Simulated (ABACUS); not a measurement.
# Band-structure run, with input and output: Co (part 1 of 2)

System: Co (2 atoms in the cell).
Method: Kohn-Sham DFT of a periodic cell, PW91, PseudoDojo NC SR 0.4.1 PBE standard, spin-polarised (ABACUS 3.10.1).

The structure derives from a Materials Project entry. It belongs to a series of runs on one base structure; here: bands on the converged density.

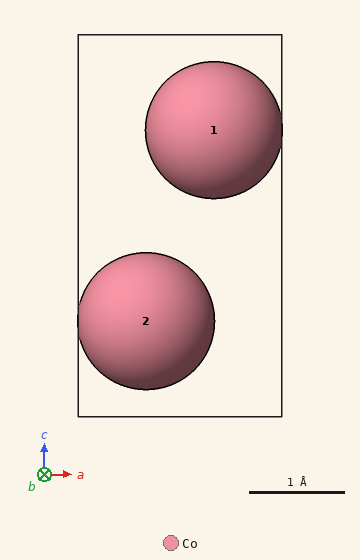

Fig. 1: The input geometry (spheres-only view of the cell of the calculation, along the b axis; atoms are numbered from 1 in the order of the input).

Input
```
INPUT_PARAMETERS
suffix              Co
calculation         nscf
basis_type          pw
pseudo_dir          ./
symmetry            -1
dft_functional      GGA_X_PW91+GGA_C_PW91
ecutwfc             97.0
pseudo_rcut         10
nspin               2
nbands              29
ks_solver           dav
smearing_method     fd
smearing_sigma      0.00367493
scf_thr             1e-08
scf_nmax            100
mixing_type         broyden
mixing_beta         0.4
init_chg            file
pw_diag_thr         1e-07
out_band            1
kpar                4
```

File STRU
```
ATOMIC_SPECIES
Co 58.9332 Co.upf

LATTICE_CONSTANT
1.8897261246

LATTICE_VECTORS
2.4719999032 0.0000000000 0.0000000000
-1.2359999516 2.1408147143 0.0000000000
0.0000000000 0.0000000000 4.0211440800

ATOMIC_POSITIONS
Direct

Co
0.0
2
0.6666666667 0.3333333333 0.7500000000 1 1 1 mag 2
0.3333333333 0.6666666667 0.2500000000 1 1 1 mag 2
```

File KPT
```
K_POINTS
12
Line
0.00000000 0.00000000 0.00000000 10 // G
0.50000000 0.00000000 0.00000000 10 // M
0.33333333 0.33333333 0.00000000 10 // K
0.00000000 0.00000000 0.00000000 10 // G
0.00000000 0.00000000 0.50000000 10 // A
0.50000000 0.00000000 0.50000000 10 // L
0.33333333 0.33333333 0.50000000 10 // H
0.00000000 0.00000000 0.50000000 1 // A
0.50000000 0.00000000 0.50000000 10 // L
0.50000000 0.00000000 0.00000000 1 // M
0.33333333 0.33333333 0.00000000 10 // K
0.33333333 0.33333333 0.50000000 1 // H
```

Machine: 4 threads of AMD EPYC (Zen 3), 16 GiB of memory available, shared host.

Launch command:
```bash
OMP_NUM_THREADS=1 mpirun -np 4 abacus > log
```

Log
```
ABACUS v3.10.1

               Atomic-orbital Based Ab-initio Computation at UStc

 ------------------------------------------------------------------------------------

 READING GENERAL INFORMATION
                           global_out_dir = OUT.Co/
                           global_in_card = INPUT
                               pseudo_dir = ./
                              orbital_dir =
                                    DSIZE = 4
                                    GSIZE = 1

 READING UNITCELL INFORMATION
                                    ntype = 1
                  lattice constant (Bohr) = 1.88973
              lattice constant (Angstrom) = 1

 READING ATOM TYPE 1
                               atom label = Co
                      L=0, number of zeta = 1
                      L=1, number of zeta = 1
                      L=2, number of zeta = 1
             number of atom for this type = 2
               magnetization of element 1 = 2

                        TOTAL ATOM NUMBER = 2
DIRECT COORDINATES
    atom                   x                   y                   z     mag                  vx                  vy                  vz
taud_Co1            0.6666666667        0.3333333333        0.7500000000  2.0000        0.0000000000        0.0000000000        0.0000000000
taud_Co2            0.3333333333        0.6666666667        0.2500000000  2.0000        0.0000000000        0.0000000000        0.0000000000

                          Volume (Bohr^3) = 143.606
                             Volume (A^3) = 21.2802

 Lattice vectors: (Cartesian coordinate: in unit of a_0)
               +2.472                  +0                  +0
               -1.236            +2.14081                  +0
                   +0                  +0            +4.02114
 Reciprocal vectors: (Cartesian coordinate: in unit of 2 pi/a_0)
            +0.404531           +0.233556                  -0
                   -0           +0.467112                  -0
                   +0                  -0           +0.248685
 The esolver type has been set to : ksdft_pw

                PAO radial cut off (Bohr) = 10

 Read in pseudopotential file is Co.upf
                     pseudopotential type = NC
          exchange-correlation functional = PBE
                 nonlocal core correction = 1
                        valence electrons = 17
                                     lmax = 2
                           number of zeta = 4
                     number of projectors = 6
                           L of projector = 0
                           L of projector = 0
                           L of projector = 1
                           L of projector = 1
                           L of projector = 2
                           L of projector = 2
 XC functional updated to : GGA_X_PW91+GGA_C_PW91
          exchange-correlation functional = GGA_X_PW91+GGA_C_PW91
     initial pseudo atomic orbital number = 20
 The readin total magnetization is 4

 SETUP THE ELECTRONS NUMBER
            electron number of element Co = 17
      total electron number of element Co = 34
            AUTOSET number of electrons:  = 34
                           occupied bands = 17
                                   NBANDS = 29
                                   NLOCAL = 18

%%%%%%%%%%%%%%%%%%%%%%%%%%%%%%%%%%%%%%%%%%%%%%%%%%%%%%%%%%%%%%%%%%%%%%%%%%%%%%%%%%%%%%%%%%%%%%%%%%%%%%%%%%
 Warning: the number of valence electrons in pseudopotential > 9 for Co: [Ar] 3d7 4s2
 Pseudopotentials with additional electrons can yield (more) accurate outcomes, but may be less efficient.
 If you're confident that your chosen pseudopotential is appropriate, you can safely ignore this warning.
%%%%%%%%%%%%%%%%%%%%%%%%%%%%%%%%%%%%%%%%%%%%%%%%%%%%%%%%%%%%%%%%%%%%%%%%%%%%%%%%%%%%%%%%%%%%%%%%%%%%%%%%%%

 SETUP THE PLANE WAVE BASIS
 energy cutoff for charge/potential (unit:Ry) = 388
            fft grid for charge/potential = [ 30, 30, 48 ]
                        fft grid division = [ 1, 1, 1 ]
        big fft grid for charge/potential = [ 30, 30, 48 ]
                                     nbxx = 43200
                                     nrxx = 43200

 SETUP PLANE WAVES FOR CHARGE/POTENTIAL
                    number of plane waves = 18461
                         number of sticks = 583

 PARALLEL PW FOR CHARGE/POTENTIAL
     PROC   COLUMNS(POT)             PW
        1            583          18461
 --------------- sum -------------------
        1            583          18461
                            number of |g| = 941
                                  max |g| = 35.0798
                                  min |g| = 0

----------- Double Check Mixing Parameters Begin ------------
mixing_type: broyden
mixing_beta: 0.4
mixing_gg0: 1
mixing_gg0_min: 0.1
mixing_beta_mag: 1.6
mixing_gg0_mag: 0
mixing_ndim: 8
----------- Double Check Mixing Parameters End ------------

 SETUP K-POINTS
                                    nspin = 2
                                   nkstot = 93
K-POINTS DIRECT COORDINATES
 KPOINTS    DIRECT_X    DIRECT_Y    DIRECT_Z  WEIGHT
       1  0.00000000  0.00000000  0.00000000  1.0000
       2  0.05000000  0.00000000  0.00000000  1.0000
       3  0.10000000  0.00000000  0.00000000  1.0000
       4  0.15000000  0.00000000  0.00000000  1.0000
       5  0.20000000  0.00000000  0.00000000  1.0000
       6  0.25000000  0.00000000  0.00000000  1.0000
       7  0.30000000  0.00000000  0.00000000  1.0000
       8  0.35000000  0.00000000  0.00000000  1.0000
       9  0.40000000  0.00000000  0.00000000  1.0000
      10  0.45000000  0.00000000  0.00000000  1.0000
      11  0.50000000  0.00000000  0.00000000  1.0000
      12  0.48333333  0.03333333  0.00000000  1.0000
      13  0.46666667  0.06666667  0.00000000  1.0000
      14  0.45000000  0.10000000  0.00000000  1.0000
      15  0.43333333  0.13333333  0.00000000  1.0000
      16  0.41666666  0.16666666  0.00000000  1.0000
      17  0.40000000  0.20000000  0.00000000  1.0000
      18  0.38333333  0.23333333  0.00000000  1.0000
      19  0.36666666  0.26666666  0.00000000  1.0000
      20  0.35000000  0.30000000  0.00000000  1.0000
      21  0.33333333  0.33333333  0.00000000  1.0000
      22  0.30000000  0.30000000  0.00000000  1.0000
      23  0.26666666  0.26666666  0.00000000  1.0000
      24  0.23333333  0.23333333  0.00000000  1.0000
      25  0.20000000  0.20000000  0.00000000  1.0000
      26  0.16666666  0.16666666  0.00000000  1.0000
      27  0.13333333  0.13333333  0.00000000  1.0000
      28  0.10000000  0.10000000  0.00000000  1.0000
      29  0.06666667  0.06666667  0.00000000  1.0000
      30  0.03333333  0.03333333  0.00000000  1.0000
[... 63 further k points ...]

           k-point number in this process = 24
       minimum distributed K point number = 23
                             nks(nspin=2) = 48
                          nkstot(nspin=2) = 186

[... K-POINTS CARTESIAN COORDINATES: 48 rows ...]

[... K-POINTS DIRECT COORDINATES: 48 rows ...]

 SETUP PLANE WAVES FOR WAVE FUNCTIONS
     energy cutoff for wavefunc (unit:Ry) = 97
              fft grid for wave functions = [ 30, 30, 48 ]
                    number of plane waves = 2995
                         number of sticks = 163

 PARALLEL PW FOR WAVE FUNCTIONS
     PROC   COLUMNS(POT)             PW
        1            163           2995
 --------------- sum -------------------
        1            163           2995

 SETUP NONLOCAL PSEUDOPOTENTIALS IN PLANE WAVE BASIS
 Co non-local projectors:
 projector 1 L=0
 projector 2 L=0
 projector 3 L=1
 projector 4 L=1
 projector 5 L=2
 projector 6 L=2
      TOTAL NUMBER OF NONLOCAL PROJECTORS = 36

 Init Non-Local PseudoPotential table :
 Init Non-Local-Pseudopotential done.

                                     npwx = 2330

 Make real space PAO into reciprocal space.
       max mesh points in Pseudopotential = 1001
     dq(describe PAO in reciprocal space) = 0.01
                                    max q = 1186

 number of pseudo atomic orbitals for Co is 4
WARNING: norm of atomic wavefunction # 4 of atomic type Co is 0.999928, renormalized

 -------------------------------------------
 NONSELF-CONSISTENT
 -------------------------------------------
                                 init_chg = file
 try to read charge from file
 Read in the charge density: OUT.Co//Co-CHARGE-DENSITY.restart

 PW ALGORITHM --------------- ION=   1  ELEC=   1--------------------------------
 k(1/186) Iter steps (avg)=14 threshold=1e-07
 k(2/186) Iter steps (avg)=12 threshold=1e-07
 k(3/186) Iter steps (avg)=14 threshold=1e-07
 k(4/186) Iter steps (avg)=12 threshold=1e-07
 k(5/186) Iter steps (avg)=12 threshold=1e-07
 k(6/186) Iter steps (avg)=12 threshold=1e-07
 k(7/186) Iter steps (avg)=10 threshold=1e-07
 k(8/186) Iter steps (avg)=10 threshold=1e-07
 k(9/186) Iter steps (avg)=9 threshold=1e-07
 k(10/186) Iter steps (avg)=9 threshold=1e-07
 k(11/186) Iter steps (avg)=9 threshold=1e-07
 k(12/186) Iter steps (avg)=9 threshold=1e-07
 k(13/186) Iter steps (avg)=10 threshold=1e-07
 k(14/186) Iter steps (avg)=10 threshold=1e-07
 k(15/186) Iter steps (avg)=11 threshold=1e-07
 k(16/186) Iter steps (avg)=12 threshold=1e-07
 k(17/186) Iter steps (avg)=15 threshold=1e-07
 k(18/186) Iter steps (avg)=15 threshold=1e-07
 k(19/186) Iter steps (avg)=18 threshold=1e-07
 k(20/186) Iter steps (avg)=17 threshold=1e-07
 k(21/186) Iter steps (avg)=15 threshold=1e-07
 k(22/186) Iter steps (avg)=14 threshold=1e-07
 k(23/186) Iter steps (avg)=13 threshold=1e-07
 k(24/186) Iter steps (avg)=15 threshold=1e-07
 k(25/186) Iter steps (avg)=11 threshold=1e-07
 k(26/186) Iter steps (avg)=12 threshold=1e-07
 k(27/186) Iter steps (avg)=12 threshold=1e-07
 k(28/186) Iter steps (avg)=10 threshold=1e-07
 k(29/186) Iter steps (avg)=12 threshold=1e-07
 k(30/186) Iter steps (avg)=11 threshold=1e-07
 k(31/186) Iter steps (avg)=9 threshold=1e-07
 k(32/186) Iter steps (avg)=9 threshold=1e-07
 k(33/186) Iter steps (avg)=9 threshold=1e-07
 k(34/186) Iter steps (avg)=9 threshold=1e-07
 k(35/186) Iter steps (avg)=8 threshold=1e-07
 k(36/186) Iter steps (avg)=9 threshold=1e-07
 k(37/186) Iter steps (avg)=9 threshold=1e-07
 k(38/186) Iter steps (avg)=10 threshold=1e-07
 k(39/186) Iter steps (avg)=10 threshold=1e-07
 k(40/186) Iter steps (avg)=12 threshold=1e-07
 k(41/186) Iter steps (avg)=13 threshold=1e-07
 k(42/186) Iter steps (avg)=14 threshold=1e-07
 k(43/186) Iter steps (avg)=17 threshold=1e-07
```
